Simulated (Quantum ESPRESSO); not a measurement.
# Counting the atoms in a cell of ZnGa₂S₄

ZnGa₂S₄, tetragonal, space group I4̄ (No. 82); a = 5.268 Å and c = 10.348 Å. The picture shows the structure after relaxing cell and atoms with PBE with D3(BJ) dispersion in Quantum ESPRESSO.

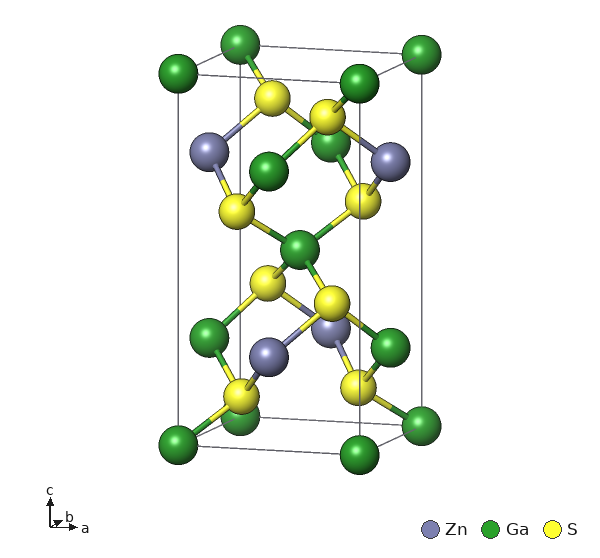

The picture shows more atoms than one cell owns: a corner is shared by eight cells, an edge by four and a face by two. That gives:

```
element        place  drawn  share of each  atoms
     Zn    on a face      4            1/2      2
     Ga  at a corner      8            1/8      1
     Ga    on a face      4            1/2      2
     Ga       inside      1              1      1
      S       inside      8              1      8
```

So the cell holds 2 Zn, 4 Ga and 8 S, which is two formula units of ZnGa₂S₄.

Its volume is 287.18 Å³ and the atoms in it weigh 666.13 u, so the density is 666.13 × 1.6605 / 287.18 = 3.85 g/cm³.

The structure is taken as given: this run doesn't tell whether it is the form that the compound takes at room conditions.

Run time: 16 min on 4 MPI ranks of Arm Neoverse V1, shared host (Quantum ESPRESSO's pw.x, cell relaxation, PBE+D3(BJ), ZnGa2S4, 7 atoms, k-mesh 6×6×6, cutoff 612.3 eV).

[This study's Quantum ESPRESSO runs used version 7.5.]
